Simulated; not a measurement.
**BaF2 (Fm-3m): refractive index against wavelength**

The refractive index of BaF2 (Fm-3m) below the direct gap (6.93 eV on the mesh) is read from one computed spectrum, n = √(Re ε).

Cell: a, b, c = 4.384, 4.384, 4.384 Å (primitive vectors), 3 atoms.

Method: PBE, independent particles, k-mesh 10×10×10 with interpolation inside its cells, Gaussian parameter 0.1 eV.

Launch of the response step: `dft run input.yaml --threads 4 --pin off --max-ram 8192MiB --backend cpu --events-out ev --progress --plain --runs-dir out`. The run took 9 s, on 4 threads of Arm Neoverse V1, with other jobs on the host.

| wavelength (nm) | photon energy E (eV) | n |
| --- | --- | --- |
| 633 | 1.959 | 1.5984 |
| 532 | 2.331 | 1.6037 |
| 450 | 2.755 | ? |
| 405 | 3.061 | 1.6174 |
| 365 | 3.397 | 1.6254 |
| 308 | 4.025 | 1.6439 |
| 266 | 4.661 | 1.6683 |

In the single-oscillator model n² − 1 = E₀E_d/(E₀² − E²), so 1/(n² − 1) = E₀/E_d − E²/(E₀E_d) is linear in E².

Working, on the rows shown:

| x = E² (eV²) | y = 1/(n² − 1) |
| --- | --- |
| 3.83641 | 0.643135 |
| 5.43137 | 0.636192 |
| 9.37179 | 0.618818 |
| 11.5384 | 0.609041 |
| 16.2043 | 0.587404 |
| 21.7255 | 0.560782 |

Means: x̄ = 11.351, ȳ = 0.60923. Σ(x − x̄)(y − ȳ) = -1.042, Σ(x − x̄)² = 226.6. Slope = -1.042 / 226.6 = -0.004597; intercept = ȳ − slope · x̄ = 0.66141. Turned back into n, the line misses the rows shown by at most 0.00072.

**Question.** What does the fit predict for the withheld row, and how well does it do?

**Answer.** At x = 7.5912 the line gives y = 0.62651, that is 1.6113. The run gave 1.6111, so the interpolation is off by 0.00015, 0.2 % of the range in the table.

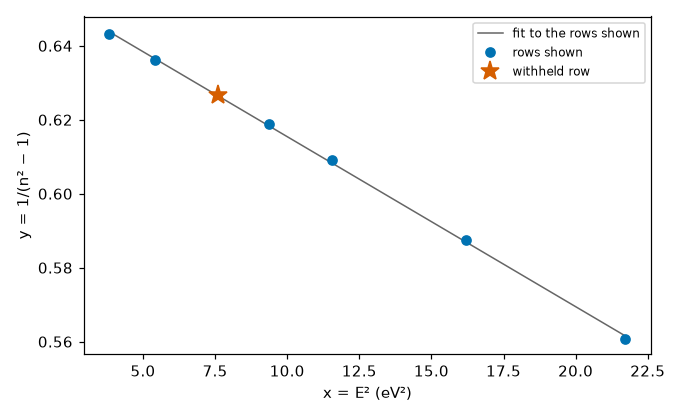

Refitted with all rows, the slope is -0.0046 and the intercept 0.66147. These give E₀ = √(intercept/−slope) = 11.99 eV and E_d = E₀/intercept = 18.1 eV; E₀ is 1.7 times the direct gap. The electronic limit at long wavelengths, without lattice vibrations, is n = √(1 + 1/intercept) = 1.585. Excitons are left out and so are local fields; PBE gaps are as a rule too small. Spin-orbit coupling is left out.
